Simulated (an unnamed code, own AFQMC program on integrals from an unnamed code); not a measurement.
**Si₂H₃ (doublet): AFQMC on the coupled-cluster ladder at distance Si1–Si2 = 1.919 Å, cc-pVDZ**

Aim: compute Si₂H₃ (doublet) with auxiliary-field quantum Monte Carlo on the same integrals as coupled cluster, and set the energies side by side.

Computed with the unnamed code, Gaussian basis, and an in-house AFQMC program on its integrals; all values are calculated. Level: cc-pVDZ, frozen cores.

To be run: PBE (unrestricted); r2SCAN (unrestricted); PBE0 (unrestricted); B3LYP (unrestricted); wB97M-V (unrestricted); B2PLYP (unrestricted); CCSD(T) on UHF; CCSDT(Q) on UHF; Phaseless AFQMC, CISD trial on UHF; Phaseless AFQMC, single-determinant trial on UHF; Free-projection AFQMC, CISD trial on UHF.

3 further runs of the same task are left out: 3 that didn't finish. Runs told in other sessions of the task aren't counted.

## Step 1: What is computed

The geometry derives from a PBE0/def2-TZVP stationary point (not a proven minimum). One bond is set to the value named and the two fragments are kept rigid.

5 atoms, charge 0, spin multiplicity 2.

Atoms are counted from 1 here; the program's logs count them from 0.

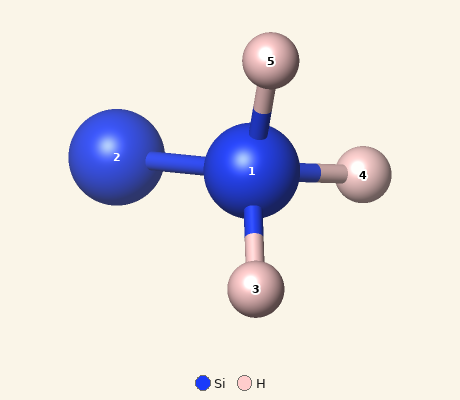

The geometry (silicon blue, hydrogen pink); atoms are numbered from 1 in the order of the file.

## Step 2: PBE (unrestricted)

File in.yaml:

```yaml
crystal:
  periodic: [false, false, false]
  atoms:
    - {symbol: Si, position_ang: [0.005250, 0.000000, 0.883493]}
    - {symbol: Si, position_ang: [0.006891, 0.000000, -1.035506]}
    - {symbol: H, position_ang: [0.568865, 1.206193, 1.555156]}
    - {symbol: H, position_ang: [-1.476039, -0.000005, 1.125417]}
    - {symbol: H, position_ang: [0.568873, -1.206189, 1.555156]}
basis:
  gaussian: {orbitals: cc-pVDZ}
magnetization: {spin_polarized: true, initial_magnetization: 1}
hamiltonian: {xc: {name: PBE}}
output: {orbitals: {seedname: orbitals}}
```

On the command line:

```console
dft run in.yaml --threads 1 --pin off --events-out ev --progress --plain --max-ram 1382MiB
```

Log:

```text
Functional definition: PBE
  name "PBE"
  cite "Perdew, Burke & Ernzerhof, Phys. Rev. Lett. 77, 3865 (1996) doi:10.1103/PhysRevLett.77.3865"
  parent pbe
  parameter kappa = 0.804
  parameter beta = 0.06672455060314922
  exchange = pbe_x(kappa = kappa, mu = beta*pi^2/3)
  correlation = pbe_c(beta = beta)
650 factors; their error is unknown
mean field evaluation 1: about -15789.8501 eV, gradient 1.1e1 eV
mean field evaluation 2: about -15789.9142 eV, gradient 1.1e1 eV
mean field evaluation 4: about -15791.0382 eV, gradient 8.8e-1 eV
mean field evaluation 8: about -15791.0347 eV, gradient 7.8e-2 eV
mean field evaluation 16: about -15791.0349 eV, gradient 3.2e-4 eV
mean field evaluation 32: about -15790.7225 eV, gradient 1.2e-3 eV
mean field -15791.03493497 eV, -580.3098303122 hartree, gradient 6.6e-6 eV, S^2 0.756207; 6 other end points of the search recorded, 0 dependent functions left out
reference -15791.03496629 eV, -580.3098314633 hartree; 16, 15 occupied and 35, 36 virtual orbitals, 650 factors
Total energy: -15791.03496629 eV, -580.3098314633 hartree
```

Run time: 2.5 s. Hardware: 1 thread of AMD EPYC 9R45 (Zen 5), shared host.

From the report: ⟨S²⟩ of the determinant 0.756 (pure doublet: 0.75).

## Step 3: r2SCAN (unrestricted)

Changes to in.yaml since step 2:

```diff
@@ -11,3 +11,2 @@
 magnetization: {spin_polarized: true, initial_magnetization: 1}
-hamiltonian: {xc: {name: PBE}}
-output: {orbitals: {seedname: orbitals}}
+hamiltonian: {xc: {name: r2SCAN}}
```

Launched as before.

Log, shortened:

```text
Functional definition: r2SCAN
  name "r2SCAN"
  cite "Furness, Kaplan, Ning, Perdew & Sun, J. Phys. Chem. Lett. 11, 8208 (2020) doi:10.1021/acs.jpclett.0c02405"
  cite "Furness, Kaplan, Ning, Perdew & Sun, J. Phys. Chem. Lett. 11, 9248 (2020) doi:10.1021/acs.jpclett.0c03077"
  parent r2scan
[...]
650 factors; their error is unknown
[...]
mean field -15797.74481359 eV, -580.5564138034 hartree, gradient 8.1e-6 eV, S^2 0.915972; 7 other end points of the search recorded, 0 dependent functions left out
reference -15797.74482374 eV, -580.5564141765 hartree; 16, 15 occupied and 35, 36 virtual orbitals, 650 factors
Total energy: -15797.74482374 eV, -580.5564141765 hartree
```

Run time: 6 s. Hardware: 1 thread of AMD EPYC 9R45 (Zen 5), shared host.

From the report: ⟨S²⟩ of the determinant 0.916 (pure doublet: 0.75).

## Step 4: PBE0 (unrestricted)

Changes to in.yaml since step 3:

```diff
@@ -11,2 +11,3 @@
 magnetization: {spin_polarized: true, initial_magnetization: 1}
-hamiltonian: {xc: {name: r2SCAN}}
+hamiltonian: {xc: {name: PBE0}}
+output: {orbitals: {seedname: orbitals}}
```

Same command.

Log, shortened:

```text
Functional definition: PBE0
  name "PBE0"
  cite "Adamo & Barone, J. Chem. Phys. 110, 6158 (1999) doi:10.1063/1.478522"
  cite "Perdew, Burke & Ernzerhof, Phys. Rev. Lett. 77, 3865 (1996) doi:10.1103/PhysRevLett.77.3865"
  parent pbe
[...]
496 factors; integrals over basis functions are off by at most 1.0e-3 eV
[...]
mean field -15792.65930364 eV, -580.3695247600 hartree, gradient 9.6e-6 eV, S^2 0.770716; 3 other end points of the search recorded, 0 dependent functions left out
reference -15792.65932718 eV, -580.3695256249 hartree; 16, 15 occupied and 35, 36 virtual orbitals, 496 factors
Total energy: -15792.65932718 eV, -580.3695256249 hartree
```

Wall time 1.9 s (1 thread of AMD EPYC 9R45 (Zen 5), shared host).

From the report: ⟨S²⟩ of the determinant 0.771 (pure doublet: 0.75).

## Step 5: B3LYP (unrestricted)

Changes to in.yaml since step 4:

```diff
@@ -11,3 +11,2 @@
 magnetization: {spin_polarized: true, initial_magnetization: 1}
-hamiltonian: {xc: {name: PBE0}}
-output: {orbitals: {seedname: orbitals}}
+hamiltonian: {xc: {name: B3LYP}}
```

Same command.

Log, shortened:

```text
Functional definition: B3LYP
  name "B3LYP"
  cite "Stephens, Devlin, Chabalowski & Frisch, J. Phys. Chem. 98, 11623 (1994) doi:10.1021/j100096a001"
  cite "Becke, Phys. Rev. A 38, 3098 (1988) doi:10.1103/PhysRevA.38.3098"
  cite "Lee, Yang & Parr, Phys. Rev. B 37, 785 (1988) doi:10.1103/PhysRevB.37.785"
  cite "Vosko, Wilk & Nusair, Can. J. Phys. 58, 1200 (1980) doi:10.1139/p80-159"
[...]
496 factors; integrals over basis functions are off by at most 1.0e-3 eV
[...]
mean field -15800.47440520 eV, -580.6567244449 hartree, gradient 1.2e-5 eV, S^2 0.755306; 3 other end points of the search recorded, 0 dependent functions left out
reference -15800.47462175 eV, -580.6567324030 hartree; 16, 15 occupied and 35, 36 virtual orbitals, 496 factors
Total energy: -15800.47462175 eV, -580.6567324030 hartree
```

Run time: 1.5 s. Hardware: 1 thread of AMD EPYC 9R45 (Zen 5), shared host.

From the report: ⟨S²⟩ of the determinant 0.755 (pure doublet: 0.75).

## Step 6: wB97M-V (unrestricted)

Changes to in.yaml since step 5:

```diff
@@ -11,2 +11,3 @@
 magnetization: {spin_polarized: true, initial_magnetization: 1}
-hamiltonian: {xc: {name: B3LYP}}
+hamiltonian: {xc: {name: wB97M-V}}
+output: {orbitals: {seedname: orbitals}}
```

The command is unchanged.

Log, shortened:

```text
Functional definition: wB97M-V
  name "wB97M-V"
  cite "Mardirossian & Head-Gordon, J. Chem. Phys. 144, 214110 (2016) doi:10.1063/1.4952647"
  cite "Becke, J. Chem. Phys. 107, 8554 (1997) doi:10.1063/1.475007"
  cite "Vydrov & Van Voorhis, J. Chem. Phys. 133, 244103 (2010) doi:10.1063/1.3521275"
  # Of w^i u^j: cxij and so on, Table III.
[...]
  gx(w, u) = 1 - cx + cx01*u + cx10*w
  gss(w, u) = css00 + css04*u^4 + css10*w + css20*w^2 + css43*w^4*u^3
  gos(w, u) = cos00 + cos10*w + (cos20 + cos21*u)*w^2 + (cos60 + cos61*u)*w^6
[...]
      + integral(e_c_pw_mod_opposite_spin*gos(b97_w_opposite, b97_u_opposite)) + vv10(b, c)
496 factors; integrals over basis functions are off by at most 1.0e-3 eV
186 factors; integrals over basis functions are off by at most 1.5e-5 eV
[...]
mean field -15797.91970511 eV, -580.5628409484 hartree, gradient 8.2e-6 eV, S^2 0.752451; 3 other end points of the search recorded, 0 dependent functions left out
reference -15797.91974029 eV, -580.5628422411 hartree; 16, 15 occupied and 35, 36 virtual orbitals, 496 factors
Total energy: -15797.91974029 eV, -580.5628422411 hartree
```

Wall time 5.5 s (1 thread of AMD EPYC 9R45 (Zen 5), shared host).

From the report: ⟨S²⟩ of the determinant 0.752 (pure doublet: 0.75).

## Step 7: B2PLYP (unrestricted)

Changes to in.yaml since step 6:

```diff
@@ -11,3 +11,3 @@
 magnetization: {spin_polarized: true, initial_magnetization: 1}
-hamiltonian: {xc: {name: wB97M-V}}
-output: {orbitals: {seedname: orbitals}}
+hamiltonian: {xc: {name: B2PLYP}}
+correlation: {electrons: outside_noble_gas}
```

Same command.

Log, shortened:

```text
Functional definition: B2PLYP
  name "B2PLYP"
  cite "Grimme, J. Chem. Phys. 124, 034108 (2006) doi:10.1063/1.2148954"
  cite "Becke, Phys. Rev. A 38, 3098 (1988) doi:10.1103/PhysRevA.38.3098"
  cite "Lee, Yang & Parr, Phys. Rev. B 37, 785 (1988) doi:10.1103/PhysRevB.37.785"
[...]
496 factors; integrals over basis functions are off by at most 1.0e-3 eV
[...]
mean field -15790.63354596 eV, -580.2950795384 hartree, gradient 1.1e-6 eV, S^2 0.798544; 4 other end points of the search recorded, 0 dependent functions left out
10 core orbitals not correlated: weight in the atoms' cores, before any rotation towards them, 1.000 or more for the frozen orbitals, at most 0.000 for the correlated occupied ones
reference -15790.63368379 eV, -580.2950846032 hartree; 6, 5 occupied and 35, 36 virtual orbitals, 496 factors
second order -5.82584105 eV of doubles, -0.00000000 eV of singles
Total energy: -15792.20666087 eV, -580.3528904448 hartree
```

It took 1.8 s on 1 thread of AMD EPYC 9R45 (Zen 5), shared host.

From the report: ⟨S²⟩ of the determinant 0.799 (pure doublet: 0.75).

## Step 8: CCSD(T) on UHF

Changes to in.yaml since step 7:

```diff
@@ -11,3 +11,2 @@
 magnetization: {spin_polarized: true, initial_magnetization: 1}
-hamiltonian: {xc: {name: B2PLYP}}
-correlation: {electrons: outside_noble_gas}
+correlation: {method: ccsd_t, electrons: outside_noble_gas, hamiltonian_folder: ham}
```

Launched as before.

Log, shortened:

```text
Functional definition: HF
  name "HF"
  cite "Fock, Z. Phys. 61, 126 (1930) doi:10.1007/BF01340294"
  parent pbe
[...]
496 factors; integrals over basis functions are off by at most 1.0e-3 eV
[...]
mean field -15767.71575062 eV, -579.4528660936 hartree, gradient 5.1e-6 eV, S^2 1.150130; 19 other end points of the search recorded, 0 dependent functions left out
determinant -15767.71575062 eV, -579.4528660936 hartree, with singles and doubles -15773.33424103 eV, -579.6593418080 hartree
determinant -15767.67577726 eV, -579.4513970998 hartree, with singles and doubles -15773.33298473 eV, -579.6592956397 hartree
determinant -15767.43968512 eV, -579.4427208735 hartree, with singles and doubles -15773.00238530 eV, -579.6471463347 hartree
determinant -15767.30259418 eV, -579.4376828747 hartree, with singles and doubles -15773.07883890 eV, -579.6499559528 hartree
[...]
determinant -15767.67577726 eV, -579.4513970998 hartree, with singles and doubles -15773.37673010 eV, -579.6609032524 hartree
determinant -15767.43968512 eV, -579.4427208735 hartree, with singles and doubles -15773.05727036 eV, -579.6491633236 hartree
determinant -15767.30259418 eV, -579.4376828747 hartree, with singles and doubles -15773.07899502 eV, -579.6499616901 hartree
determinant -15767.62280473 eV, -579.4494503951 hartree, with singles and doubles -15773.38982399 eV, -579.6613844439 hartree
10 core orbitals not correlated: weight in the atoms' cores, before any rotation towards them, 1.000 or more for the frozen orbitals, at most 0.000 for the correlated occupied ones
reference -15767.71575062 eV, -579.4528660936 hartree; 6, 5 occupied and 35, 36 virtual orbitals, 496 factors
second order -4.34785990 eV of doubles, -0.00000000 eV of singles
cycle   1  -5.66168447 eV  change   -1.5e-6 eV  update   3.0e-6
perturbative correction -0.16446327 eV, -0.0060439137 hartree
Total energy: -15773.54189835 eV, -579.6669730738 hartree
```

It took 6.5 s on 1 thread of AMD EPYC 9R45 (Zen 5), shared host.

From the report: ⟨S²⟩ of the determinant 1.150 (pure doublet: 0.75); correlation -5.8261 eV; T1 0.077; largest double amplitude 0.10.

This run also writes the integrals to the folder ham.

[end of part 1 of 2]
